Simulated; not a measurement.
# GeH5O (doublet): correlated methods under varied settings at distance O1–H3 along a hydrogen transfer = 1.377 Å

Aim: run GeH5O (doublet) at one geometry under a spread of methods and options, and see what each costs and gives.

Computed with an electronic-structure code, Gaussian basis. Level: the settings change from run to run.

4 further runs of the same task are left out: 4 that didn't finish.

## Step 1: The geometry

The geometry derives from fragments relaxed apart (PBE0/def2-TZVP) and kept rigid, so it is no stationary point. A hydrogen atom is moved between rigid fragments. No spin-orbit coupling is included. The filled d shell of Ge may be among the frozen orbitals whatever the setting's name suggests; the logs give the count.

7 atoms, charge 0, spin multiplicity 2.

Atoms are counted from 1 here; the program's logs count them from 0.

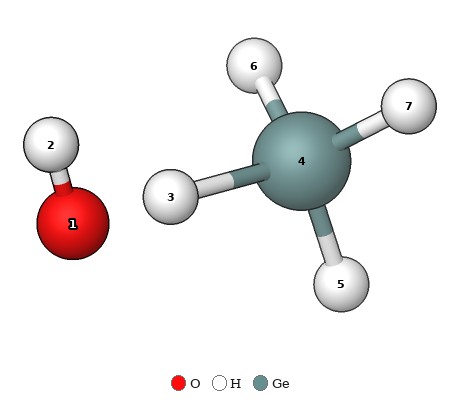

The structure; oxygen red, hydrogen white, germanium teal; atoms are numbered from 1 in the order of the file.

## Step 2: MP2 on UHF/cc-pVDZ

in.yaml reads:

```yaml
crystal:
  periodic: [false, false, false]
  atoms:
    - {symbol: O, position_ang: [-2.628028, -0.009969, -0.000001]}
    - {symbol: H, position_ang: [-2.877338, 0.916606, -0.000001]}
    - {symbol: H, position_ang: [-1.251028, -0.009969, -0.000001]}
    - {symbol: Ge, position_ang: [0.591972, -0.009969, 0.000000]}
    - {symbol: H, position_ang: [1.060639, -1.475884, 0.000000]}
    - {symbol: H, position_ang: [1.060641, 0.722988, -1.269519]}
    - {symbol: H, position_ang: [1.060640, 0.722988, 1.269520]}
basis:
  gaussian: {orbitals: cc-pVDZ}
magnetization: {spin_polarized: true, initial_magnetization: 1}
correlation: {method: mp2, electrons: outside_noble_gas}
```

Launch:

```console
$ dft run in.yaml --threads 1 --pin off --events-out ev --progress --plain --max-ram 2502MiB
```

Log:

```text
Functional definition: HF
  name "HF"
  cite "Fock, Z. Phys. 61, 126 (1930) doi:10.1007/BF01340294"
  parent pbe
  exchange = exact_x
  correlation = 0
671 factors; integrals over basis functions are off by at most 1.5e-3 eV
mean field evaluation 1: about -58582.5753 eV, gradient 2.5e1 eV
mean field evaluation 2: about -58582.5806 eV, gradient 2.5e1 eV
mean field evaluation 4: about -58585.8014 eV, gradient 3.2e0 eV
mean field evaluation 8: about -58586.1733 eV, gradient 2.8e-1 eV
mean field evaluation 16: about -58580.9858 eV, gradient 2.1e1 eV
mean field evaluation 32: about -58586.1677 eV, gradient 8.0e-1 eV
mean field -58586.17667407 eV, -2153.0022816353 hartree, gradient 2.8e-6 eV, S^2 0.819600; 6 other end points of the search recorded, 0 dependent functions left out
15 core orbitals not correlated: weight in the atoms' cores, before any rotation towards them, 0.999 or more for the frozen orbitals, at most 0.000 for the correlated occupied ones
reference -58586.17667407 eV, -2153.0022816353 hartree; 8, 7 occupied and 43, 44 virtual orbitals, 671 factors
second order -7.80198726 eV of doubles, -0.00000000 eV of singles
Total energy: -58593.97866134 eV, -2153.2889993789 hartree
```

It took 0.96 s on 1 thread of AMD EPYC 9R45, shared host.

From the report: ⟨S²⟩ of the determinant 0.820 (pure doublet: 0.75).

## Step 3: HF/STO-3G

in.yaml: that of step 2 with these lines changed.

```diff
@@ -11,4 +11,6 @@
 basis:
-  gaussian: {orbitals: cc-pVDZ}
-magnetization: {spin_polarized: true, initial_magnetization: 1}
-correlation: {method: mp2, electrons: outside_noble_gas}
+  gaussian: {orbitals: STO-3G}
+magnetization: {spin_polarized: false, initial_magnetization: 1}
+hamiltonian: {xc: hf}
+accuracy: high
+output: {orbitals: {seedname: orbitals}}
```

Same command.

Log:

```text
Functional definition: HF
  name "HF"
  cite "Fock, Z. Phys. 61, 126 (1930) doi:10.1007/BF01340294"
  parent pbe
  exchange = exact_x
  correlation = 0
401 factors; integrals over basis functions are off by at most 1.0e-8 eV
mean field evaluation 1: about -57912.3716 eV, gradient 2.2e1 eV
mean field evaluation 2: about -57912.4182 eV, gradient 2.2e1 eV
mean field evaluation 4: about -57915.5639 eV, gradient 2.5e0 eV
mean field evaluation 8: about -57915.9373 eV, gradient 2.5e-1 eV
mean field evaluation 16: about -57915.7076 eV, gradient 2.7e0 eV
mean field evaluation 32: about -57915.4433 eV, gradient 5.7e0 eV
mean field -57915.93844387 eV, -2128.3714809793 hartree, gradient 2.4e-8 eV, S^2 0.750000; 3 other end points of the search recorded, 0 dependent functions left out
reference -57915.93844387 eV, -2128.3714809793 hartree; 23, 22 occupied and 5, 6 virtual orbitals, 401 factors
Total energy: -57915.93844387 eV, -2128.3714809793 hartree
```

It took 0.15 s on 1 thread of AMD EPYC 9R45, shared host.

## Step 4: MP2 on UHF/cc-pVDZ

in.yaml: that of step 3 with these lines changed.

```diff
@@ -11,6 +11,5 @@
 basis:
-  gaussian: {orbitals: STO-3G}
-magnetization: {spin_polarized: false, initial_magnetization: 1}
-hamiltonian: {xc: hf}
+  gaussian: {orbitals: cc-pVDZ, fitting: {mean_field: def2-universal-jkfit}}
+magnetization: {spin_polarized: true, initial_magnetization: 1}
+correlation: {method: mp2, electrons: outside_noble_gas}
 accuracy: high
-output: {orbitals: {seedname: orbitals}}
```

Same command.

Log:

```text
Functional definition: HF
  name "HF"
  cite "Fock, Z. Phys. 61, 126 (1930) doi:10.1007/BF01340294"
  parent pbe
  exchange = exact_x
  correlation = 0
433 factors; integrals over basis functions are off by at most 3.7e-1 eV
mean field evaluation 1: about -58582.5813 eV, gradient 2.5e1 eV
mean field evaluation 2: about -58584.4901 eV, gradient 1.9e1 eV
mean field evaluation 4: about -58585.9967 eV, gradient 2.0e0 eV
mean field evaluation 8: about -58586.1750 eV, gradient 1.2e-2 eV
mean field evaluation 16: about -58585.2241 eV, gradient 1.9e-8 eV
mean field evaluation 32: about -58585.2036 eV, gradient 1.8e0 eV
mean field -58586.17495671 eV, -2153.0022185234 hartree, gradient 1.7e-8 eV, S^2 0.819590; 6 other end points of the search recorded, 0 dependent functions left out
15 core orbitals not correlated: weight in the atoms' cores, before any rotation towards them, 0.999 or more for the frozen orbitals, at most 0.000 for the correlated occupied ones
reference -58586.17495671 eV, -2153.0022185234 hartree; 8, 7 occupied and 43, 44 virtual orbitals, 433 factors
second order -7.79257503 eV of doubles, -0.00000000 eV of singles
Total energy: -58593.96753174 eV, -2153.2885903739 hartree
```

Wall time 0.81 s (1 thread of AMD EPYC 9R45, shared host).

From the report: ⟨S²⟩ of the determinant 0.820 (pure doublet: 0.75).

## Step 5: BCCD on ROHF/STO-3G

in.yaml: that of step 4 with these lines changed.

```diff
@@ -11,5 +11,4 @@
 basis:
-  gaussian: {orbitals: cc-pVDZ, fitting: {mean_field: def2-universal-jkfit}}
-magnetization: {spin_polarized: true, initial_magnetization: 1}
-correlation: {method: mp2, electrons: outside_noble_gas}
-accuracy: high
+  gaussian: {orbitals: STO-3G}
+magnetization: {spin_polarized: false, initial_magnetization: 1}
+correlation: {method: bccd, electrons: all}
```

Launched as before.

Log:

```text
Functional definition: HF
  name "HF"
  cite "Fock, Z. Phys. 61, 126 (1930) doi:10.1007/BF01340294"
  parent pbe
  exchange = exact_x
  correlation = 0
310 factors; integrals over basis functions are off by at most 3.9e-5 eV
mean field evaluation 1: about -57912.3799 eV, gradient 2.2e1 eV
mean field evaluation 2: about -57912.4212 eV, gradient 2.2e1 eV
mean field evaluation 4: about -57915.5636 eV, gradient 2.5e0 eV
mean field evaluation 8: about -57915.9372 eV, gradient 2.5e-1 eV
mean field evaluation 16: about -57915.7239 eV, gradient 2.0e0 eV
mean field evaluation 32: about -57915.9337 eV, gradient 1.4e-1 eV
mean field evaluation 64: about -57915.5817 eV, gradient 1.2e-1 eV
mean field -57915.93827937 eV, -2128.3714749338 hartree, gradient 2.8e-6 eV, S^2 0.750000; 6 other end points of the search recorded, 0 dependent functions left out
mean field evaluation 96: about -57916.1790 eV, gradient 1.1e0 eV
determinant -57915.93827937 eV, -2128.3714749338 hartree, with singles and doubles -57919.15290079 eV, -2128.4896100920 hartree
determinant -57915.57510258 eV, -2128.3581284330 hartree, with singles and doubles -57918.39991154 eV, -2128.4619382477 hartree
reference -57915.93827937 eV, -2128.3714749338 hartree; 23, 22 occupied and 5, 6 virtual orbitals, 310 factors
second order -2.01063633 eV of doubles, -0.08021231 eV of singles
cycle   1  -3.23033411 eV  change   -1.6e-2 eV  update   1.3e-2
cycle   2  -3.22147028 eV  change    8.9e-3 eV  update   6.5e-3
cycle   3  -3.21529937 eV  change    6.2e-3 eV  update   3.3e-3
cycle   4  -3.21449668 eV  change    8.0e-4 eV  update   1.3e-3
cycle   5  -3.21475581 eV  change   -2.6e-4 eV  update   6.7e-4
cycle   6  -3.21543119 eV  change   -6.8e-4 eV  update   3.7e-4
cycle   7  -3.21579117 eV  change   -3.6e-4 eV  update   2.0e-4
cycle   8  -3.21598541 eV  change   -1.9e-4 eV  update   9.0e-5
cycle   9  -3.21600210 eV  change   -1.7e-5 eV  update   2.7e-5
Total energy: -57919.15428147 eV, -2128.4896608312 hartree
```

It took 0.81 s on 1 thread of AMD EPYC 9R45, shared host.

From the report: correlation -3.2160 eV; largest double amplitude 0.09.

## Step 6: MP2 on ROHF/cc-pVDZ

in.yaml: that of step 5 with these lines changed.

```diff
@@ -11,4 +11,6 @@
 basis:
-  gaussian: {orbitals: STO-3G}
+  gaussian: {orbitals: cc-pVDZ}
 magnetization: {spin_polarized: false, initial_magnetization: 1}
-correlation: {method: bccd, electrons: all}
+correlation: {method: mp2, electrons: outside_noble_gas}
+accuracy: high
+scf: {lower_state_search: off}
```

The command is unchanged.

Log:

```text
Functional definition: HF
  name "HF"
  cite "Fock, Z. Phys. 61, 126 (1930) doi:10.1007/BF01340294"
  parent pbe
  exchange = exact_x
  correlation = 0
these checks for a lower state are left out or cut short: stability, starts, cluster_reference, orbital_swaps, neighbouring_geometries, increment
1427 factors; integrals over basis functions are off by at most 7.2e-9 eV
mean field evaluation 1: about -58582.3879 eV, gradient 3.4e1 eV
mean field evaluation 2: about -58582.4126 eV, gradient 3.4e1 eV
mean field evaluation 4: about -58585.5848 eV, gradient 2.4e0 eV
mean field evaluation 8: about -58585.6898 eV, gradient 1.0e0 eV
mean field evaluation 16: about -58585.7927 eV, gradient 7.1e-3 eV
mean field -58585.79275191 eV, -2152.9881727562 hartree, gradient 4.0e-8 eV, S^2 0.750000; 0 other end points of the search recorded, 0 dependent functions left out
15 core orbitals not correlated: weight in the atoms' cores, before any rotation towards them, 0.999 or more for the frozen orbitals, at most 0.000 for the correlated occupied ones
reference -58585.79275191 eV, -2152.9881727562 hartree; 8, 7 occupied and 43, 44 virtual orbitals, 1427 factors
second order -8.03135737 eV of doubles, -0.16823250 eV of singles
Total energy: -58593.99234178 eV, -2153.2895021258 hartree
Checks for a lower state left out: stability, starts, cluster_reference, orbital_swaps, neighbouring_geometries, increment
```

Wall time 0.75 s (1 thread of AMD EPYC 9R45, shared host).

## Step 7: NEVPT2(11,7)/6-31G

in.yaml: that of step 6 with these lines changed.

```diff
@@ -11,6 +11,5 @@
 basis:
-  gaussian: {orbitals: cc-pVDZ}
+  gaussian: {orbitals: 6-31G}
 magnetization: {spin_polarized: false, initial_magnetization: 1}
-correlation: {method: mp2, electrons: outside_noble_gas}
+correlation: {method: sc_nevpt2, electrons: outside_noble_gas, active_space: {window: {electrons: 11, orbitals: 7}}}
 accuracy: high
-scf: {lower_state_search: off}
```

Launched as before.

Log:

```text
Functional definition: HF
  name "HF"
  cite "Fock, Z. Phys. 61, 126 (1930) doi:10.1007/BF01340294"
  parent pbe
  exchange = exact_x
  correlation = 0
898 factors; integrals over basis functions are off by at most 6.2e-9 eV
mean field evaluation 1: about -58572.8708 eV, gradient 3.2e1 eV
mean field evaluation 2: about -58572.9160 eV, gradient 3.2e1 eV
mean field evaluation 4: about -58575.9031 eV, gradient 2.2e0 eV
mean field evaluation 8: about -58576.0255 eV, gradient 1.1e0 eV
mean field evaluation 16: about -58576.1355 eV, gradient 2.8e-4 eV
mean field evaluation 32: about -58575.4542 eV, gradient 1.7e-8 eV
mean field evaluation 64: about -58575.4527 eV, gradient 5.2e-1 eV
mean field -58576.13554910 eV, -2152.6332770987 hartree, gradient 4.0e-8 eV, S^2 0.750000; 6 other end points of the search recorded, 0 dependent functions left out
reference -58576.13554910 eV, -2152.6332770987 hartree; 23, 22 occupied and 25, 26 virtual orbitals, 898 factors
state -58577.10378443 eV, -2152.6688590907 hartree
state -58577.10378443 eV, -2152.6688590907 hartree; corrected -58581.01431285 eV, -2152.8125683594 hartree
Total energy: -58581.01431285 eV, -2152.8125683594 hartree
```

Wall time 5.5 s (1 thread of AMD EPYC 9R45, shared host).

From the report: 96 determinants; active occupations 2.00, 2.00, 2.00, 2.00, 1.94, 1.00, 0.06.

## Step 8: CISD/cc-pVDZ

in.yaml: that of step 7 with these lines changed.

```diff
@@ -11,5 +11,6 @@
 basis:
-  gaussian: {orbitals: 6-31G}
+  gaussian: {orbitals: cc-pVDZ}
 magnetization: {spin_polarized: false, initial_magnetization: 1}
-correlation: {method: sc_nevpt2, electrons: outside_noble_gas, active_space: {window: {electrons: 11, orbitals: 7}}}
-accuracy: high
+hamiltonian: {pseudopotentials: {relativity: scalar}}
+correlation: {active_space: {ras: {orbitals: [7, 1, 43], electrons: 15, max_holes: 2, max_particles: 2}, fixed_orbitals: true}}
+output: {forces: true}
```

Launched as before.

Log:

```text
Functional definition: HF
  name "HF"
  cite "Fock, Z. Phys. 61, 126 (1930) doi:10.1007/BF01340294"
  parent pbe
  exchange = exact_x
  correlation = 0
671 factors; integrals over basis functions are off by at most 1.5e-3 eV
mean field evaluation 1: about -59049.4524 eV, gradient 3.3e1 eV
mean field evaluation 2: about -59049.4575 eV, gradient 3.4e1 eV
mean field evaluation 4: about -59052.6147 eV, gradient 2.3e0 eV
mean field evaluation 8: about -59052.8096 eV, gradient 6.4e-1 eV
mean field evaluation 16: about -59052.8157 eV, gradient 1.4e-6 eV
mean field evaluation 32: about -59052.3410 eV, gradient 5.4e0 eV
mean field -59052.81573882 eV, -2170.1509509655 hartree, gradient 1.4e-6 eV, S^2 0.750000; 6 other end points of the search recorded, 0 dependent functions left out
reference -59052.81573882 eV, -2170.1509509655 hartree; 23, 22 occupied and 43, 44 virtual orbitals, 671 factors
state -59061.24317069 eV, -2170.4606533742 hartree
the calculation of the forces begins
Total energy: -59061.24317069 eV, -2170.4606533742 hartree
Relativity: scalar
Atom 0 at    -2.628028    -0.009969    -0.000001 Å, force     2.161178    -0.877865     0.000000 eV/Å
Atom 1 at    -2.877338     0.916606    -0.000001 Å, force     0.356371     0.592868    -0.000000 eV/Å
Atom 2 at    -1.251028    -0.009969    -0.000001 Å, force    -1.333999     0.216114     0.000000 eV/Å
Atom 3 at     0.591972    -0.009969     0.000000 Å, force    -0.909901     0.051896    -0.000000 eV/Å
Atom 4 at     1.060639    -1.475884     0.000000 Å, force    -0.113655     0.184127     0.000000 eV/Å
Atom 5 at     1.060641     0.722988    -1.269519 Å, force    -0.079997    -0.083570     0.154425 eV/Å
Atom 6 at     1.060640     0.722988     1.269520 Å, force    -0.079997    -0.083570    -0.154425 eV/Å
Dipole moment:     0.328086     0.291511     0.000000 e Å
```

Run time: 8 s. Hardware: 1 thread of AMD EPYC 9R45, shared host; peak memory 0.37 GiB.

From the report: 119,667 determinants.

## Step 9: CCSDT/STO-3G

in.yaml: that of step 8 with these lines changed.

```diff
@@ -11,6 +11,7 @@
 basis:
-  gaussian: {orbitals: cc-pVDZ}
-magnetization: {spin_polarized: false, initial_magnetization: 1}
-hamiltonian: {pseudopotentials: {relativity: scalar}}
-correlation: {active_space: {ras: {orbitals: [7, 1, 43], electrons: 15, max_holes: 2, max_particles: 2}, fixed_orbitals: true}}
-output: {forces: true}
+  gaussian: {orbitals: STO-3G}
+magnetization: {spin_polarized: true, initial_magnetization: 1}
+hamiltonian: {xc: {name: PBE0}}
+correlation: {method: ccsdt, electrons: all}
+accuracy: high
+scf: {omitted_lower_state_checks: [cluster_reference]}
```

The command is unchanged.

Log:

```text
Functional definition: PBE0
  name "PBE0"
  cite "Adamo & Barone, J. Chem. Phys. 110, 6158 (1999) doi:10.1063/1.478522"
  cite "Perdew, Burke & Ernzerhof, Phys. Rev. Lett. 77, 3865 (1996) doi:10.1103/PhysRevLett.77.3865"
  parent pbe
  parameter a = 0.25
  parameter kappa = 0.804
  parameter beta = 0.06672455060314922
  exchange = (1 - a)*pbe_x(kappa = kappa, mu = beta*pi^2/3) + a*exact_x
  correlation = pbe_c(beta = beta)
these checks for a lower state are left out or cut short: cluster_reference
401 factors; integrals over basis functions are off by at most 1.0e-8 eV
mean field evaluation 1: about -57932.9038 eV, gradient 4.6e1 eV
mean field evaluation 2: about -57932.8823 eV, gradient 4.6e1 eV
mean field evaluation 4: about -57949.5952 eV, gradient 2.4e1 eV
mean field evaluation 8: about -57954.8986 eV, gradient 2.6e-1 eV
mean field evaluation 16: about -57954.8977 eV, gradient 3.2e-4 eV
mean field evaluation 32: about -57954.4876 eV, gradient 4.1e0 eV
mean field evaluation 64: about -57944.9401 eV, gradient 1.1e1 eV
mean field -57954.89766069 eV, -2129.8032057900 hartree, gradient 8.7e-9 eV, S^2 0.762854; 4 other end points of the search recorded, 0 dependent functions left out
reference -57915.32737874 eV, -2128.3490247497 hartree; 23, 22 occupied and 5, 6 virtual orbitals, 401 factors
second order -2.28226188 eV of doubles, -0.57779043 eV of singles
cycle   1  -3.38654839 eV  change   -5.3e-1 eV  update   7.3e-2
cycle   2  -3.74734950 eV  change   -3.6e-1 eV  update   3.5e-2
cycle   3  -3.83648217 eV  change   -8.9e-2 eV  update   1.8e-2
cycle   4  -3.85463291 eV  change   -1.8e-2 eV  update   7.2e-3
cycle   5  -3.86085705 eV  change   -6.2e-3 eV  update   3.8e-3
cycle   6  -3.86074799 eV  change    1.1e-4 eV  update   1.9e-3
cycle   7  -3.86092592 eV  change   -1.8e-4 eV  update   1.1e-3
cycle   8  -3.86146910 eV  change   -5.4e-4 eV  update   5.5e-4
cycle   9  -3.86164610 eV  change   -1.8e-4 eV  update   2.7e-4
cycle  10  -3.86171221 eV  change   -6.6e-5 eV  update   1.1e-4
cycle  11  -3.86170255 eV  change    9.7e-6 eV  update   5.8e-5
cycle  12  -3.86169805 eV  change    4.5e-6 eV  update   3.7e-5
cycle  13  -3.86168969 eV  change    8.4e-6 eV  update   1.8e-5
cycle  14  -3.86168963 eV  change    6.0e-8 eV  update   1.5e-5
cycle  15  -3.86169058 eV  change   -9.5e-7 eV  update   1.2e-5
cycle  16  -3.86169298 eV  change   -2.4e-6 eV  update   6.5e-6
cycle  17  -3.86169414 eV  change   -1.2e-6 eV  update   2.0e-6
cycle  18  -3.86169419 eV  change   -4.8e-8 eV  update   7.3e-7
cycle  19  -3.86169441 eV  change   -2.2e-7 eV  update   3.6e-7
cycle  20  -3.86169435 eV  change    6.5e-8 eV  update   1.6e-7
cycle  21  -3.86169432 eV  change    2.6e-8 eV  update   1.0e-7
cycle  22  -3.86169436 eV  change   -3.9e-8 eV  update   6.8e-8
cycle  23  -3.86169438 eV  change   -2.2e-8 eV  update   5.7e-8
cycle  24  -3.86169437 eV  change    1.1e-8 eV  update   2.8e-8
cycle  25  -3.86169420 eV  change    1.7e-7 eV  update   3.7e-8
cycle  26  -3.86169414 eV  change    6.0e-8 eV  update   2.0e-8
cycle  27  -3.86169412 eV  change    2.5e-8 eV  update   1.2e-8
cycle  28  -3.86169411 eV  change    6.8e-9 eV  update   1.7e-8
cycle  29  -3.86169411 eV  change   5.9e-10 eV  update   8.4e-9
cycle  30  -3.86169411 eV  change   5.8e-10 eV  update   6.6e-9
cycle  31  -3.86169411 eV  change   6.0e-10 eV  update   4.9e-9
Total energy: -57919.18907284 eV, -2128.4909393906 hartree
Checks for a lower state left out: cluster_reference
```

Run time: 14 s. Hardware: 1 thread of AMD EPYC 9R45, shared host; peak memory 0.4 GiB.

From the report: ⟨S²⟩ of the determinant 0.763 (pure doublet: 0.75); correlation -3.8617 eV; T1 0.017; largest double amplitude 0.09. The orbitals are Kohn-Sham ones, so correlation energy and T1 don't compare with those on Hartree-Fock orbitals.

## Step 10: All runs side by side

Where basis and cores are those of an earlier UCCSDT(Q)/cc-pVDZ run (-58595.4488 eV), and the state is the same kind, the miss against it is given.

```tsv
level	correlated	functions	energy (eV)	from UCCSDT(Q) (meV)	time
MP2 on UHF/cc-pVDZ	outside noble gas	66	-58593.9787	1470.1	0.96 s
HF/STO-3G		28	-57915.9384		0.15 s
MP2 on UHF/cc-pVDZ	outside noble gas	66	-58593.9675	1481.2	0.81 s
BCCD on ROHF/STO-3G	all	28	-57919.1543		0.81 s
MP2 on ROHF/cc-pVDZ	outside noble gas	66	-58593.9923	1456.4	0.75 s
NEVPT2(11,7)/6-31G	outside noble gas	48	-58581.0143		5.5 s
CISD/cc-pVDZ (relativity set)	outside noble gas	66	-59061.2432		8 s
CCSDT/STO-3G (on PBE0 orbitals)	all	28	-57919.1891		14 s
```

## Step 11: What came out

```
quantity                                  value
    runs                                      8
quickest                      HF/STO-3G, 0.15 s
 slowest  CCSDT/STO-3G (on PBE0 orbitals), 14 s
```

Total energies in different bases, with other cores or another treatment of relativity can't be set against each other. CCSDT/STO-3G (on PBE0 orbitals) took 90 times as long as HF/STO-3G; the jobs differ in more than the method. Among the correlated runs with a miss given, it spans +1456 to +1481 meV.
